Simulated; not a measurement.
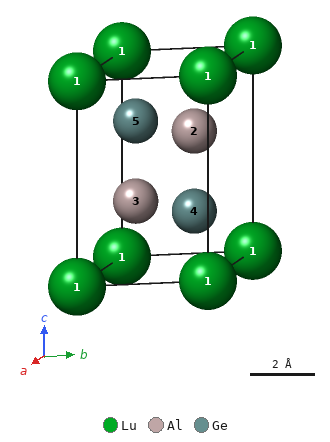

Figure 1. The structure as given in the input (spheres-only view of the cell of the calculation, seen slightly off an axis; atoms are numbered from 1 in the order of the input).

**Run report: LuAl$_{2}$Ge$_{2}$, geometry relaxation (part 1 of 2)**

- system: LuAl$_{2}$Ge$_{2}$ (P-3m1, 5 atoms in the cell)
- method: DFT PBEsol, scalar-relativistic, plane waves, PAW, no spin polarisation

The structure derives from an entry of the Crystallography Open Database. Figures and captions count atoms from 1; the log counts them from 0 in places.

## Input file
```yaml
crystal:
  lattice:
    - [4.1880717535, 0.0, 0.0]
    - [-2.0940358768, 3.6269765314, 0.0]
    - [0.0, 0.0, 6.659635142]
  atoms:
    - { symbol: Lu, position: [0.0, 0.0, 0.0] }
    - { symbol: Al, position: [0.3333333333, 0.6666666667, 0.6415] }
    - { symbol: Al, position: [0.6666666667, 0.3333333333, 0.3585] }
    - { symbol: Ge, position: [0.3333333333, 0.6666666667, 0.25137] }
    - { symbol: Ge, position: [0.6666666667, 0.3333333333, 0.74863] }
basis:
  ecutwfc: 420
  ecutrho_ratio: 4
kpoints:
  mp_grid: { grid: [8, 8, 4] }
hamiltonian:
  xc: pbesol
scf:
  occupations: { method: gaussian, width: 0.05 }
output:
  forces: true
  stress: true
  eigenvalues: true
relax:
  f_tol: 0.01
  max_steps: 60
  cell: { stress_tol: 0.04 }
```

Hardware: 4 threads of Arm Neoverse V1, 24 GiB of memory available, shared host.

Launched with:
```bash
dft run input.yaml --threads 4 --pin off --max-ram 8192MiB --backend cpu --events-out ev --progress --plain --runs-dir out
```

## What the program printed
```
Engine: dft, aarch64-unknown-linux-gnu
Pseudopotentials: kind: paw
Pseudopotential: Lu, paw, valence charge 25, recommended cutoff 420 eV (normal), Lu.paw
Pseudopotential: Al, paw, valence charge 3, recommended cutoff 420 eV (normal), Al.paw
Pseudopotential: Ge, paw, valence charge 14, recommended cutoff 420 eV (normal), Ge.paw
Functional definition: PBEsol
  exchange = pbesol_x
  correlation = pbesol_c
Crystal: 5 atoms, lattice volume = 101.160 Å³
Basis set: ecut = 420 eV, 1949 PW (Γ), exchange–correlation on 60×60×90 points (8 copies of the dense FFT grid, shifted against one another)
Bands: 36, of which v1, the nominal top of the filled ones, is band 30 counted from 1 (29 counted from 0)
Symmetry: 12 space group operations
Space group: P-3m1 (ITA 164), of the structure as read, at distance tolerance 4.7e-5 Å
k-points: 35 of 256
Non-local potential: Lu, projectors of the file, l = 0: 3, l = 1: 2, l = 2: 2, l = 3: 3
Non-local potential: Al, projectors of the file, l = 0: 2, l = 1: 2, l = 2: 1
Non-local potential: Ge, projectors of the file, l = 0: 2, l = 1: 2, l = 2: 3, l = 3: 1
PAW form: soft (Blöchl's): semilocal exchange-correlation on the pseudo side does not see the compensation charge
PAW frozen core: Lu, regenerated for the run's functional, and the local potential with it (the file was generated under x = pbe(κ = 0.804, μ = 0.2195149727645171), c = pbe(β = 0.06672455060314922))
PAW frozen core: Al, regenerated for the run's functional, and the local potential with it (the file was generated under x = pbe(κ = 0.804, μ = 0.2195149727645171), c = pbe(β = 0.06672455060314922))
PAW frozen core: Ge, regenerated for the run's functional, and the local potential with it (the file was generated under x = pbe(κ = 0.804, μ = 0.2195149727645171), c = pbe(β = 0.06672455060314922))
PAW one-centre angular grid: Lu, 590 points (default); XC on 64 Gauss nodes
PAW one-centre angular grid: Al, 110 points (default); XC on 64 Gauss nodes
PAW one-centre angular grid: Ge, 590 points (default); XC on 64 Gauss nodes
Initial density: superposition of atomic densities (neutral atoms: chi_scale 0, normalization atom), corrected by the library's trained network
Initial wavefunctions: pseudopotential atomic-orbital guess
Functional: x = pbesol(κ = 0.804, μ = 0.12345679012345678), c = pbesol(β = 0.046)
SCF iter   1: F=—  HF=-24169.397378 eV  |F-HF|=—  |Δ(HF+E_count)|=         —  Δρ=2.69e-3  dr2=2.98e-2  ethr=1.77e-3  ⟨swp⟩=8.1  Hψ=6033  notcnv=0
preconditioner: auto → Resta (q_TF=auto, 2.494 Å⁻¹)  ε∞=3.9  [insulator: Δε(μ)=0.068 eV  Ē_g=16.509 eV  σ=0.050 eV  W_gap=0.56  n_scr=22 (ndim 8)  ℏωp=27.9 eV  f_vac=0.005  D(μ)=1.75/eV (n_scr^D=8)  ε∞_Penn≈3.9]
SCF iter   2: F=—  HF=-24169.389442 eV  |F-HF|=—  |Δ(HF+E_count)|=   7.94e-3  Δρ=1.13e-3  dr2=1.33e-3  ethr=5.05e-5  ⟨swp⟩=3.1  Hψ=2831  notcnv=0  defer=46
SCF iter   3: F=—  HF=-24169.389322 eV  |F-HF|=—  |Δ(HF+E_count)|=   1.21e-4  Δρ=6.90e-4  dr2=4.60e-4  ethr=2.26e-6  ⟨swp⟩=3.0  Hψ=2608  notcnv=0  defer=46
SCF iter   4: F=—  HF=-24169.389129 eV  |F-HF|=—  |Δ(HF+E_count)|=   1.92e-4  Δρ=3.97e-4  dr2=1.84e-4  ethr=7.80e-7  ⟨swp⟩=3.0  Hψ=2635  notcnv=0  defer=46
SCF iter   5: F=—  HF=-24169.389096 eV  |F-HF|=—  |Δ(HF+E_count)|=   3.38e-5  Δρ=9.60e-5  dr2=1.35e-5  ethr=3.12e-7  ⟨swp⟩=2.0  Hψ=1983  notcnv=0  defer=46
SCF iter   6: F=—  HF=-24169.389036 eV  |F-HF|=—  |Δ(HF+E_count)|=   5.93e-5  Δρ=2.10e-5  dr2=8.01e-7  ethr=2.29e-8  ⟨swp⟩=2.2  Hψ=2164  notcnv=0  defer=46
SCF iter   7: F=—  HF=-24169.389036 eV  |F-HF|=—  |Δ(HF+E_count)|=   7.65e-8  Δρ=1.10e-5  dr2=1.40e-7  ethr=1.69e-10  ⟨swp⟩=13.3  Hψ=8918  notcnv=0
SCF iter   8: F=-24169.389036 eV  HF=-24169.389036 eV  |F-HF|=1.27e-8  |Δ(HF+E_count)|=   1.01e-7  Δρ=4.63e-6  dr2=1.91e-8  ethr=1.69e-10  ⟨swp⟩=5.9  Hψ=5784  notcnv=0
SCF 1 converged in 8 iterations: F = -24169.389036 eV  dr2 = 1.91e-8
  greatest PAW one-centre occupation: 0.998 electrons in one spin orbital (limit 2), on the Ge atom at site 4 (counted from 0), in its partial waves of l = 2
relax step   1: F+E_penalty+E_count = -24169.38903623 eV  Δ(F+E_penalty+E_count) = +0.000e0 eV  max|allowed force component| = 8.269e-2 eV/Å  Δτ_max = 0.0000 Å  P = -2.060 GPa  Ω = 101.160 Å³  (8 SCF iters, dr2 threshold 1.00e-7 eV, accepted)
Crystal: 5 atoms, lattice volume = 96.493 Å³
Basis set: ecut = 420 eV, 1863 PW (Γ), exchange–correlation on 60×60×90 points (8 copies of the dense FFT grid, shifted against one another)
Initial density: handed on by an earlier stage of this run
Initial wavefunctions: those handed on with the density
iter 1 solved again at ethr=1.24e-4 eV; its pass at ethr=3.10e-3 eV (dr2=7.33e-2 eV) is discarded
SCF iter   1: F=—  HF=-24169.448449 eV  |F-HF|=—  |Δ(HF+E_count)|=         —  Δρ=5.49e-3  dr2=7.36e-2  ethr=1.24e-4  ⟨swp⟩=2.1  Hψ=9757  notcnv=0
preconditioner: auto → Kerker (q_TF=auto, 2.514 Å⁻¹)  [metal: Δε(μ)=0.020 eV  Ē_g=16.579 eV  σ=0.050 eV  W_gap=0.23  n_scr=22 (ndim 8)  ℏωp=28.5 eV  f_vac=0.004  D(μ)=2.90/eV (n_scr^D=22)]
SCF iter   2: F=—  HF=-24169.437150 eV  |F-HF|=—  |Δ(HF+E_count)|=   1.13e-2  Δρ=3.58e-3  dr2=3.70e-2  ethr=1.24e-4  ⟨swp⟩=1.7  Hψ=1306  notcnv=0
SCF iter   3: F=—  HF=-24169.431398 eV  |F-HF|=—  |Δ(HF+E_count)|=   5.75e-3  Δρ=1.33e-3  dr2=2.76e-3  ethr=6.27e-5  ⟨swp⟩=4.0  Hψ=2430  notcnv=0
SCF iter   4: F=—  HF=-24169.431285 eV  |F-HF|=—  |Δ(HF+E_count)|=   1.13e-4  Δρ=6.64e-4  dr2=4.85e-4  ethr=4.68e-6  ⟨swp⟩=3.4  Hψ=3402  notcnv=0  defer=6
SCF iter   5: F=—  HF=-24169.430675 eV  |F-HF|=—  |Δ(HF+E_count)|=   6.10e-4  Δρ=4.15e-4  dr2=4.35e-4  ethr=8.21e-7  ⟨swp⟩=3.9  Hψ=3107  notcnv=0  defer=6
SCF iter   6: F=—  HF=-24169.430551 eV  |F-HF|=—  |Δ(HF+E_count)|=   1.24e-4  Δρ=2.07e-4  dr2=5.10e-5  ethr=7.37e-7  ⟨swp⟩=2.5  Hψ=2237  notcnv=0  defer=6
SCF iter   7: F=—  HF=-24169.430515 eV  |F-HF|=—  |Δ(HF+E_count)|=   3.62e-5  Δρ=6.16e-5  dr2=7.59e-6  ethr=8.65e-8  ⟨swp⟩=3.0  Hψ=3053  notcnv=0  defer=6
SCF iter   8: F=—  HF=-24169.430515 eV  |F-HF|=—  |Δ(HF+E_count)|=   4.52e-7  Δρ=3.10e-5  dr2=2.69e-6  ethr=1.29e-8  ⟨swp⟩=2.7  Hψ=2371  notcnv=0  defer=6
SCF iter   9: F=-24169.430515 eV  HF=-24169.430515 eV  |F-HF|=9.02e-8  |Δ(HF+E_count)|=   3.55e-7  Δρ=1.11e-5  dr2=2.03e-7  ethr=8.47e-10  ⟨swp⟩=11.9  Hψ=10738  notcnv=0
SCF 2 converged in 9 iterations: F = -24169.430515 eV  dr2 = 2.03e-7
relax step   2: F+E_penalty+E_count = -24169.43051487 eV  Δ(F+E_penalty+E_count) = -4.148e-2 eV  max|allowed force component| = 3.283e-1 eV/Å  Δτ_max = 0.0590 Å  P = +1.462 GPa  Ω = 96.493 Å³  energy of the carried Pulay correction = +1.140e-3 eV  (9 SCF iters, dr2 threshold 5.00e-7 eV, accepted)
Crystal: 5 atoms, lattice volume = 98.121 Å³
Basis set: ecut = 420 eV, 1923 PW (Γ), exchange–correlation on 60×60×90 points (8 copies of the dense FFT grid, shifted against one another)
iter 1 solved again at ethr=2.69e-5 eV; its pass at ethr=3.10e-3 eV (dr2=1.59e-2 eV) is discarded
SCF iter   1: F=—  HF=-24169.453435 eV  |F-HF|=—  |Δ(HF+E_count)|=         —  Δρ=2.41e-3  dr2=1.61e-2  ethr=2.69e-5  ⟨swp⟩=2.6  Hψ=8559  notcnv=0
preconditioner: auto → Kerker (q_TF=auto, 2.507 Å⁻¹)  [metal: Δε(μ)=0.038 eV  Ē_g=16.591 eV  σ=0.050 eV  W_gap=0.37  n_scr=22 (ndim 8)  ℏωp=28.3 eV  f_vac=0.005  D(μ)=1.89/eV (n_scr^D=8)]
SCF iter   2: F=—  HF=-24169.451230 eV  |F-HF|=—  |Δ(HF+E_count)|=   2.20e-3  Δρ=1.55e-3  dr2=8.45e-3  ethr=2.69e-5  ⟨swp⟩=1.1  Hψ=1266  notcnv=0
SCF iter   3: F=—  HF=-24169.450383 eV  |F-HF|=—  |Δ(HF+E_count)|=   8.47e-4  Δρ=5.97e-4  dr2=4.87e-4  ethr=1.43e-5  ⟨swp⟩=3.9  Hψ=2478  notcnv=0
SCF iter   4: F=—  HF=-24169.449927 eV  |F-HF|=—  |Δ(HF+E_count)|=   4.56e-4  Δρ=3.63e-4  dr2=1.26e-4  ethr=8.26e-7  ⟨swp⟩=4.0  Hψ=3047  notcnv=0
SCF iter   5: F=—  HF=-24169.449843 eV  |F-HF|=—  |Δ(HF+E_count)|=   8.35e-5  Δρ=1.68e-4  dr2=1.01e-4  ethr=2.13e-7  ⟨swp⟩=3.0  Hψ=3262  notcnv=0
SCF iter   6: F=—  HF=-24169.449822 eV  |F-HF|=—  |Δ(HF+E_count)|=   2.12e-5  Δρ=6.36e-5  dr2=1.19e-5  ethr=1.70e-7  ⟨swp⟩=2.2  Hψ=2187  notcnv=0
SCF iter   7: F=—  HF=-24169.449819 eV  |F-HF|=—  |Δ(HF+E_count)|=   2.63e-6  Δρ=3.69e-5  dr2=3.45e-6  ethr=2.01e-8  ⟨swp⟩=2.8  Hψ=2675  notcnv=0
SCF iter   8: F=-24169.449819 eV  HF=-24169.449819 eV  |F-HF|=1.56e-7  |Δ(HF+E_count)|=   5.97e-7  Δρ=1.35e-5  dr2=3.08e-7  ethr=8.47e-10  ⟨swp⟩=9.1  Hψ=10318  notcnv=0
SCF 3 converged in 8 iterations: F = -24169.449819 eV  dr2 = 3.08e-7
relax step   3: F+E_penalty+E_count = -24169.44981866 eV  Δ(F+E_penalty+E_count) = -1.930e-2 eV  max|allowed force component| = 6.622e-2 eV/Å  Δτ_max = 0.0365 Å  P = +0.246 GPa  Ω = 98.121 Å³  energy of the carried Pulay correction = +7.364e-4 eV  (8 SCF iters, dr2 threshold 5.00e-7 eV, accepted)
Crystal: 5 atoms, lattice volume = 98.466 Å³
Basis set: ecut = 420 eV, 1959 PW (Γ), exchange–correlation on 60×60×90 points (8 copies of the dense FFT grid, shifted against one another)
iter 1 solved again at ethr=7.76e-7 eV; its pass at ethr=3.10e-3 eV (dr2=4.58e-4 eV) is discarded
SCF iter   1: F=—  HF=-24169.452219 eV  |F-HF|=—  |Δ(HF+E_count)|=         —  Δρ=6.23e-4  dr2=3.17e-4  ethr=7.76e-7  ⟨swp⟩=4.0  Hψ=9015  notcnv=0
preconditioner: auto → Kerker (q_TF=auto, 2.505 Å⁻¹)  [metal: Δε(μ)=0.043 eV  Ē_g=16.578 eV  σ=0.050 eV  W_gap=0.39  n_scr=22 (ndim 8)  ℏωp=28.3 eV  f_vac=0.005  D(μ)=1.87/eV (n_scr^D=8)]
SCF iter   2: F=—  HF=-24169.452124 eV  |F-HF|=—  |Δ(HF+E_count)|=   9.42e-5  Δρ=4.06e-4  dr2=1.43e-4  ethr=5.38e-7  ⟨swp⟩=1.1  Hψ=1322  notcnv=0
SCF iter   3: F=—  HF=-24169.452102 eV  |F-HF|=—  |Δ(HF+E_count)|=   2.25e-5  Δρ=8.79e-5  dr2=5.60e-6  ethr=2.42e-7  ⟨swp⟩=2.3  Hψ=2178  notcnv=0
SCF iter   4: F=—  HF=-24169.452100 eV  |F-HF|=—  |Δ(HF+E_count)|=   1.35e-6  Δρ=3.98e-5  dr2=1.29e-6  ethr=9.50e-9  ⟨swp⟩=3.9  Hψ=3586  notcnv=0
SCF iter   5: F=-24169.452099 eV  HF=-24169.452099 eV  |F-HF|=7.05e-8  |Δ(HF+E_count)|=   1.07e-6  Δρ=1.83e-5  dr2=2.42e-7  ethr=5.63e-10  ⟨swp⟩=11.5  Hψ=9685  notcnv=0
SCF 4 converged in 5 iterations: F = -24169.452099 eV  dr2 = 2.42e-7
relax step   4: F+E_penalty+E_count = -24169.45209929 eV  Δ(F+E_penalty+E_count) = -2.281e-3 eV  max|allowed force component| = 9.798e-3 eV/Å  Δτ_max = 0.0191 Å  P = -0.008 GPa  Ω = 98.466 Å³  energy of the carried Pulay correction = +6.517e-4 eV  (5 SCF iters, dr2 threshold 3.32e-7 eV, accepted)
iter 1 solved again at ethr=2.44e-8 eV; its pass at ethr=3.10e-3 eV (dr2=1.44e-5 eV) is discarded
SCF iter   1: F=—  HF=-24169.452200 eV  |F-HF|=—  |Δ(HF+E_count)|=         —  Δρ=1.20e-4  dr2=1.16e-5  ethr=2.44e-8  ⟨swp⟩=4.0  Hψ=8520  notcnv=0
preconditioner: auto → Kerker (q_TF=auto, 2.505 Å⁻¹)  [metal: Δε(μ)=0.065 eV  Ē_g=16.572 eV  σ=0.050 eV  W_gap=0.47  n_scr=22 (ndim 8)  ℏωp=28.3 eV  f_vac=0.005  D(μ)=1.88/eV (n_scr^D=8)]
SCF iter   2: F=—  HF=-24169.452147 eV  |F-HF|=—  |Δ(HF+E_count)|=   5.23e-5  Δρ=7.72e-5  dr2=5.20e-6  ethr=1.97e-8  ⟨swp⟩=1.0  Hψ=1261  notcnv=0
SCF iter   3: F=—  HF=-24169.452148 eV  |F-HF|=—  |Δ(HF+E_count)|=   6.23e-7  Δρ=2.03e-5  dr2=2.86e-7  ethr=8.82e-9  ⟨swp⟩=3.5  Hψ=2916  notcnv=0
SCF iter   4: F=—  HF=-24169.452147 eV  |F-HF|=—  |Δ(HF+E_count)|=   4.25e-7  Δρ=1.25e-5  dr2=1.23e-7  ethr=4.85e-10  ⟨swp⟩=4.0  Hψ=3430  notcnv=0
SCF iter   5: F=—  HF=-24169.452147 eV  |F-HF|=—  |Δ(HF+E_count)|=   2.27e-8  Δρ=4.08e-6  dr2=1.91e-8  ethr=2.09e-10  ⟨swp⟩=2.9  Hψ=2737  notcnv=0
SCF iter   6: F=-24169.452147 eV  HF=-24169.452147 eV  |F-HF|=9.24e-10  |Δ(HF+E_count)|=   4.93e-9  Δρ=1.44e-6  dr2=2.71e-9  ethr=1.19e-11  ⟨swp⟩=9.5  Hψ=8474  notcnv=0
SCF 5 converged in 6 iterations: F = -24169.452147 eV  dr2 = 2.71e-9
relax step   5: F+E_penalty+E_count = -24169.45214737 eV  Δ(F+E_penalty+E_count) = -4.808e-5 eV  max|allowed force component| = 1.157e-3 eV/Å  Δτ_max = 0.0027 Å  P = +0.002 GPa  Ω = 98.466 Å³  energy of the carried Pulay correction = +6.516e-4 eV  (6 SCF iters, dr2 threshold 7.01e-9 eV, accepted)
Initial wavefunctions: pseudopotential atomic-orbital guess (no wavefunctions were taken with the density)
iter 1 solved again at ethr=5.12e-8 eV; its pass at ethr=3.10e-3 eV (dr2=3.02e-5 eV) is discarded
SCF iter   1: F=—  HF=-24169.451615 eV  |F-HF|=—  |Δ(HF+E_count)|=         —  Δρ=5.26e-4  dr2=5.76e-6  ethr=5.12e-8  ⟨swp⟩=5.1  Hψ=11252  notcnv=0
preconditioner: auto → Kerker (q_TF=auto, 2.505 Å⁻¹)  [metal: Δε(μ)=0.065 eV  Ē_g=16.573 eV  σ=0.050 eV  W_gap=0.47  n_scr=22 (ndim 8)  ℏωp=28.3 eV  f_vac=0.005  D(μ)=1.88/eV (n_scr^D=8)]
SCF iter   2: F=—  HF=-24169.451695 eV  |F-HF|=—  |Δ(HF+E_count)|=   8.04e-5  Δρ=2.67e-4  dr2=1.56e-6  ethr=9.76e-9  ⟨swp⟩=2.5  Hψ=2191  notcnv=0
SCF iter   3: F=—  HF=-24169.451739 eV  |F-HF|=—  |Δ(HF+E_count)|=   4.37e-5  Δρ=2.81e-5  dr2=1.17e-7  ethr=2.64e-9  ⟨swp⟩=2.1  Hψ=2204  notcnv=0
SCF iter   4: F=—  HF=-24169.451739 eV  |F-HF|=—  |Δ(HF+E_count)|=   1.28e-7  Δρ=3.96e-6  dr2=5.37e-9  ethr=1.98e-10  ⟨swp⟩=3.0  Hψ=3087  notcnv=0
SCF iter   5: F=—  HF=-24169.451739 eV  |F-HF|=—  |Δ(HF+E_count)|=   1.66e-9  Δρ=1.42e-6  dr2=1.73e-9  ethr=9.10e-12  ⟨swp⟩=3.0  Hψ=2780  notcnv=0
SCF iter   6: F=—  HF=-24169.451739 eV  |F-HF|=—  |Δ(HF+E_count)|=    0.00e0  Δρ=3.87e-7  dr2=2.58e-10  ethr=2.93e-12  ⟨swp⟩=2.3  Hψ=2303  notcnv=0
SCF iter   7: F=—  HF=-24169.451739 eV  |F-HF|=—  |Δ(HF+E_count)|=  3.64e-12  Δρ=2.00e-7  dr2=6.11e-11  ethr=1.00e-12  ⟨swp⟩=1.4  Hψ=1357  notcnv=0
SCF iter   8: F=-24169.451739 eV  HF=-24169.451739 eV  |F-HF|=7.28e-12  |Δ(HF+E_count)|=  3.64e-12  Δρ=1.08e-7  dr2=2.48e-11  ethr=1.00e-12  ⟨swp⟩=6.3  Hψ=6357  notcnv=0
SCF 6 converged in 8 iterations: F = -24169.451739 eV  dr2 = 2.48e-11
relax step   6: F+E_penalty+E_count = -24169.45173898 eV  Δ(F+E_penalty+E_count) = +4.084e-4 eV  max|allowed force component| = 1.033e-3 eV/Å  Δτ_max = 0.0000 Å  P = -0.001 GPa  Ω = 98.466 Å³  stress off target by 7.52e-3 GPa  SCF on the basis re-selected at this cell (its energy is not comparable with the rows above)  (8 SCF iters)
```

The PBEsol cell relaxation behind this (5 atoms in its input) took 21 s (wall time) on 4 threads of Arm Neoverse V1. The machine was shared, so the time is rough. The program was a development build.
